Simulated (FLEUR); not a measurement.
**Energy mapping worked by hand: GdPd3**

Aim: get Heisenberg couplings of GdPd3 from the energies of collinear orders, with pencil and paper, and test them on an order left out of the fit.

Program: FLEUR MaX-R8.1. Level of theory: PBE with U = 6 eV on Gd f; all-electron FLAPW, Dirac cores, scalar-relativistic bands. Results are calculated unless marked as measured.

The database entry behind the starting cell differs from later determinations by our own check (about 0.3 % short), so it need not match the best structure at ambient conditions.

### 1. Set-up

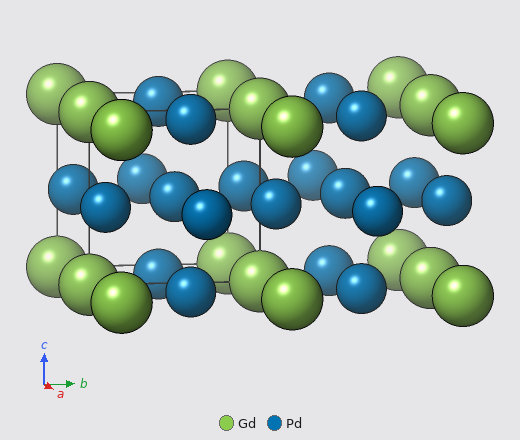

The cell as given, slightly off an axis (gadolinium green, palladium blue). 2×2×1 cells are drawn. Some periodic images of atoms are drawn too.

Coordinates:

```xyz
4
Lattice="4.0800 0.0000 0.0000 0.0000 4.0800 0.0000 0.0000 0.0000 4.0800" Properties=species:S:1:pos:R:3 pbc="T T T"
Gd    0.0000    0.0000    0.0000
Pd    0.0000    2.0400    2.0400
Pd    2.0400    0.0000    2.0400
Pd    2.0400    2.0400    0.0000
```

### 2. The parallel order

All energies count from this run. A Hubbard U acts on the open shell, since semilocal functionals spread its electrons too much.

The file n_mmp_mat seeds the f occupations with whole cubic orbitals by Hund's first rule, so that the U acts from the first pass. inpgen writes inp.xml from crystal.txt; cutoffs, mixing, functional, smearing and local orbitals are then set in the file. The k list default-1 (kpts.xml, not shown) is a Γ-centred 8×8×8 mesh; where the ranks do not divide the number of points, some are split in two of half the weight.

The input, inp.xml:

```
<?xml version="1.0" encoding="UTF-8" standalone="no"?>
<fleurInput fleurInputVersion="0.39">
   <comment>
      GdPd3
   </comment>
   <calculationSetup>
      <cutoffs Kmax="3.6" Gmax="10.8" GmaxXC="10.8" numbands="0"/>
      <scfLoop itmax="120" minDistance="0.0001" maxIterBroyd="15" imix="Anderson" alpha="0.05" precondParam="0.0" spinf="2.0" sdNocoIR="T"/>
      <coreElectrons ctail="T" frcor="F" kcrel="0" coretail_lmax="0"/>
      <xcFunctional name="pbe" relativisticCorrections="F"/>
      <magnetism jspins="2"/>
      <soc l_soc="F" theta="0.0" phi="0.0" spav="F"/>
      <expertModes spex="0" secvar="F"/>
      <geometryOptimization l_f="F" forcealpha="1.0" forcemix="BFGS" epsdisp="0.00001" epsforce="0.00001"/>
      <ldaU l_linMix="F" mixParam="0.05" spinf="1.0"/>
   </calculationSetup>
   <cell>
      <bzIntegration valenceElectrons="66.0" mode="hist" fermiSmearingEnergy="0.00183747">
         <kPointListSelection listName="default-1"/>
         <xi:include xmlns:xi="http://www.w3.org/2001/XInclude" href="kpts.xml"> </xi:include>
      </bzIntegration>
      <xi:include xmlns:xi="http://www.w3.org/2001/XInclude" href="sym.xml"> </xi:include>
      <bulkLattice scale="1.0">
         <bravaisMatrix>
            <row-1>    7.7100825883679995     0.0000000000000000     0.0000000000000000</row-1>
            <row-2>    0.0000000000000000     7.7100825883679995     0.0000000000000000</row-2>
            <row-3>    0.0000000000000000     0.0000000000000000     7.7100825883679995</row-3>
         </bravaisMatrix>
      </bulkLattice>
   </cell>
   <atomSpecies>
      <species name="Gadolinium7.000" element="Gd" atomicNumber="64">
         <mtSphere radius="2.66" gridPoints="879" logIncrement="0.015"/>
         <atomicCutoffs lmax="10" lnonsphr="8"/>
         <electronConfig flipSpins="F">
            <coreConfig>(1s1/2) (2s1/2) (2p1/2) (2p3/2) (3s1/2) (3p1/2) (3p3/2) (4s1/2) (3d3/2) (3d5/2) (4p1/2) (4p3/2) (4d3/2) (4d5/2)</coreConfig>
            <valenceConfig>(5s1/2) (5p1/2) (5p3/2) (6s1/2) (4f5/2) (4f7/2) (5d3/2) (5d5/2)</valenceConfig>
            <stateOccupation state="(4f5/2)" spinUp="2.5" spinDown="0.5"/>
            <stateOccupation state="(4f7/2)" spinUp="4.0" spinDown="0.0"/>
            <stateOccupation state="(5d3/2)" spinUp="0.4" spinDown="0.0"/>
            <stateOccupation state="(5d5/2)" spinUp="0.6" spinDown="0.0"/>
         </electronConfig>
         <energyParameters s="6" p="6" d="5" f="4"/>
         <ldaU l="3" U="6.0" J="0.0" l_amf="F"/>
         <lo type="SCLO" l="0" n="5" eDeriv="0"/>
         <lo type="SCLO" l="1" n="5" eDeriv="0"/>
      </species>
      <species name="Palladium (Pd)" element="Pd" atomicNumber="46">
         <mtSphere radius="2.66" gridPoints="879" logIncrement="0.015"/>
         <atomicCutoffs lmax="10" lnonsphr="8"/>
         <electronConfig flipSpins="F">
            <coreConfig>(1s1/2) (2s1/2) (2p1/2) (2p3/2) (3s1/2) (3p1/2) (3p3/2) (4s1/2) (3d3/2) (3d5/2)</coreConfig>
            <valenceConfig>(4p1/2) (4p3/2) (5s1/2) (4d3/2) (4d5/2)</valenceConfig>
            <stateOccupation state="(5s1/2)" spinUp="0.500000" spinDown="0.500000"/>
            <stateOccupation state="(4d3/2)" spinUp="1.800000" spinDown="1.800000"/>
            <stateOccupation state="(4d5/2)" spinUp="2.700000" spinDown="2.700000"/>
         </electronConfig>
         <energyParameters s="5" p="5" d="4" f="4"/>
         <lo type="SCLO" l="1" n="4" eDeriv="0"/>
      </species>
   </atomSpecies>
   <atomGroups>
      <atomGroup species="Gadolinium7.000">
         <relPos label="                   1">.0000000000 .0000000000 .0000000000</relPos>
         <force calculate="T" relaxXYZ="TTT"/>
      </atomGroup>
      <atomGroup species="Palladium (Pd)">
         <relPos label="                   2">.0000000000 1.000/2.000 1.000/2.000</relPos>
         <relPos label="                   3">1.000/2.000 .0000000000 1.000/2.000</relPos>
         <relPos label="                   4">1.000/2.000 1.000/2.000 .0000000000</relPos>
         <force calculate="T" relaxXYZ="TTT"/>
      </atomGroup>
   </atomGroups>
   <output dos="F" band="F" slice="F">
      <bandDOS minEnergy="-.5*Htr" maxEnergy="0.5*Htr" sigma="0.015" storeEVData="T"/>
      <plotting iplot="0" polar="F">
         <plot TwoD="T" vec1="  1.0  0.0  0.0" vec2="  0.0  1.0  0.0" vec3="  0.0  0.0  1.0" zero="  0.0  0.0  0.0" file="plot"/>
      </plotting>
      <moessbauerParams electricFieldGradient="F" isomerShift="F" coreHyperfine="F" valenceHyperfine="F"/>
   </output>
</fleurInput>
```

The input, crystal.txt:

```
GdPd3
&input film=F cartesian=F /
4.08000000000  0.00000000000  0.00000000000
0.00000000000  4.08000000000  0.00000000000
0.00000000000  0.00000000000  4.08000000000
1.8897261246
1.0 1.0 1.0

4
64 0.00000000000  0.00000000000  0.00000000000 : 7.000
46 0.00000000000  0.50000000000  0.50000000000
46 0.50000000000  0.00000000000  0.50000000000
46 0.50000000000  0.50000000000  0.00000000000

&kpt div1=8 div2=8 div3=8 gamma=T /
```

The run is started by

```console
$ OMP_NUM_THREADS=1 inpgen -f crystal.txt > inpgen.log  # inp.xml is then edited as shown
$ OMP_NUM_THREADS=1 mpirun -n 4 fleur_MPI > fleur.log
```

The program printed:

```text
Welcome to FLEUR        (www.flapw.de)
      MaX-Release 8.1          (www.max-centre.eu)

 ========== k-point set info ==========
 Selected k-point list: default-1
 k-point list type: mesh
 0 x 0 x 0
 Number of k points: 36

 [... set-up left out ...]
 Iteration:     1   Distance:      18.36465695 me/bohr^3
 Iteration:     2   Distance:      17.53275440 me/bohr^3
 Iteration:     3   Distance:      13.16633898 me/bohr^3
 Iteration:     4   Distance:       4.37785960 me/bohr^3
 Iteration:     5   Distance:       3.07897879 me/bohr^3
[...]
[... left out ...]
            <freeEnergy value="-26421.8149158053"/>
            <extrapolationTo0K value="-26421.8146815309"/>
         </totalEnergy>
         [... left out ...]
         <ldaUDensityMatrixConvergence>
            <distance spin="1" distance="0.000000"/>
            <distance spin="2" distance="0.000001"/>
         </ldaUDensityMatrixConvergence>
         <densityConvergence units="me/bohr^3">
            <chargeDensity spin="1" distance="0.0000583374"/>
            <chargeDensity spin="2" distance="0.0000562639"/>
            <overallChargeDensity distance="0.0000989052"/>
            <spinDensity distance="0.0000579269"/>
         </densityConvergence>
      </iteration>
```

The job ended after 38 s (4 MPI ranks of Intel Xeon Platinum 8488C (Sapphire Rapids), shared host; peak memory 0.3 GiB; 2.5 min of CPU time).

Spin moment in the muffin-tin sphere by atom:

| atom | spin moment in the muffin-tin sphere (μB) |
| --- | --- |
| Gd1 | 7.05 |
| Pd2 | -0.03 |
| Pd3 | -0.03 |
| Pd4 | -0.03 |

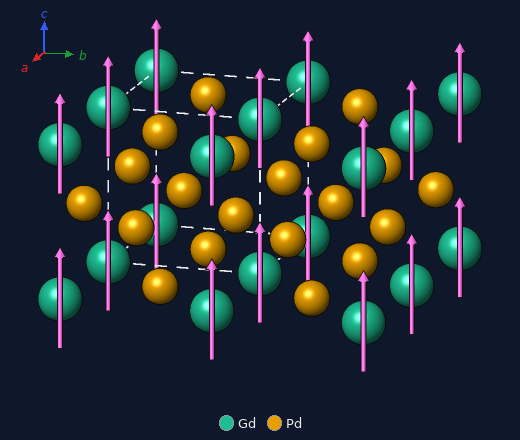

Spin moment in the muffin-tin sphere as arrows, the longest 7.05 μB. Up and down stand for the sign. Arrows give size and sign along the axis of quantisation, drawn up and down the page. 2×2×1 cells are drawn. Some periodic images of atoms are drawn too.

Read from the output:

```
free energy                                                       : -718974.2110 eV
program's band gap on this mesh (in a metal only a level spacing) : 1.89e-4 eV
magnetization                                                     : 7.032 μB
final state                                                       : ferromagnetic
```

After 19 cycles the largest moment stands at 7.05 μB.

### 3. The orders used for the fit

The other orders were run with the same settings, on meshes that hold the same points. Free energies are divided by the number of Gd atoms; q is in fractions of the reciprocal vectors of the first run's cell.

```csv
order,atoms,mesh,free energy (eV),eV per Gd,largest moment (μB)
F +,4,8×8×8,-718974.2110,-718974.2110,7.05
"AF q=(0,1/2,1/2) +-",8,8×4×8,-1437948.4304,-718974.2152,7.06
"AF q=(0,0,1/2) +-",8,8×8×4,-1437948.4286,-718974.2143,7.06
```

### 4. Counting neighbours

With E = −Σ J e_i·e_j over ordered pairs of unit vectors, turning a neighbour from parallel to opposed costs 2J a Gd atom. So an order lies 2 Σ n J over the parallel one, n being the opposed neighbours in each shell.

```csv
shell,distance (Å),neighbours,"opposed in AF q=(0,1/2,1/2) +-","opposed in AF q=(0,0,1/2) +-","opposed in AF q=(1/2,1/2,1/2) +-"
J1,4.08,6,4,2,6
J2,5.77,12,8,8,0
J3,7.07,8,0,8,8
```

Only J1 and J2 are kept.

### 5. Solving

```
2 × 4 × J1 + 2 × 8 × J2 = -4.2 meV    (AF q=(0,1/2,1/2) +-)
2 × 2 × J1 + 2 × 8 × J2 = -3.3 meV    (AF q=(0,0,1/2) +-)
J1 = -0.23 meV
J2 = -0.15 meV
```

### 6. The test

The couplings now give the orders that were left out:

```
2 × 6 × (-0.23) = -2.8 meV    (AF q=(1/2,1/2,1/2) +-)
```

The runs themselves:

```
                order  atoms   mesh  free energy (eV)     eV per Gd  largest moment (μB)  over the parallel order (meV)  foretold (meV)
AF q=(1/2,1/2,1/2) +-      8  4×8×8     -1437948.4270  -718974.2135                 7.05                           -2.5            -2.8
```

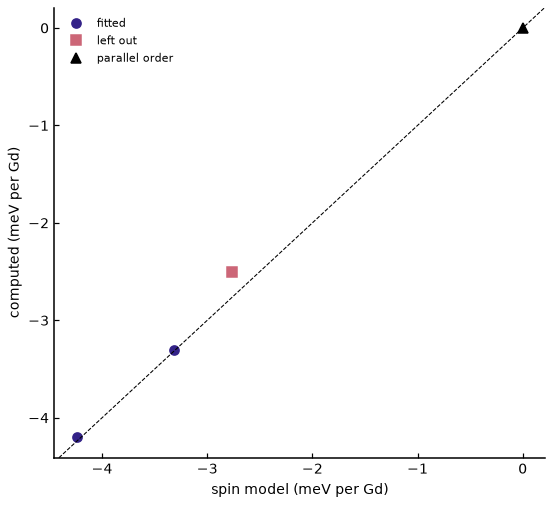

Computed energies of the orders against the model; the dashed line marks agreement.

### 7. Summary of results

```json
{
  "J1 (Gd–Gd at 4.08 Å)": "-0.23 meV",
  "J2 (Gd–Gd at 5.77 Å)": "-0.15 meV",
  "largest miss on the orders left out": "0.26 meV"
}
```

**Reading.** The model misses the order left out by 0.26 meV, 6.2 % of the largest distance from the parallel order, so it holds on this test. The largest moments of the orders differ by 0.16 % of the greatest. Shells that were dropped are folded into the couplings or show in the miss. The f shell is half filled, so the spin-only picture is fair.

[Logs and program files are shortened in this print: banners, set-up blocks, solver, clock and traceback lines can be left out without a mark of their own.]

[Logs are printed without paths, hosts, clocks, repeated set-up lines and the standing remarks that a program may print on its own settings, such as how far it seeks lower states.]

[Hosts, paths, dates, database ids (printed as entryN), source tags and the programs' standing remarks are cut or masked in the printed files.]

[Where a cell is said to come from a database of computed structures, the database is the Materials Project.]
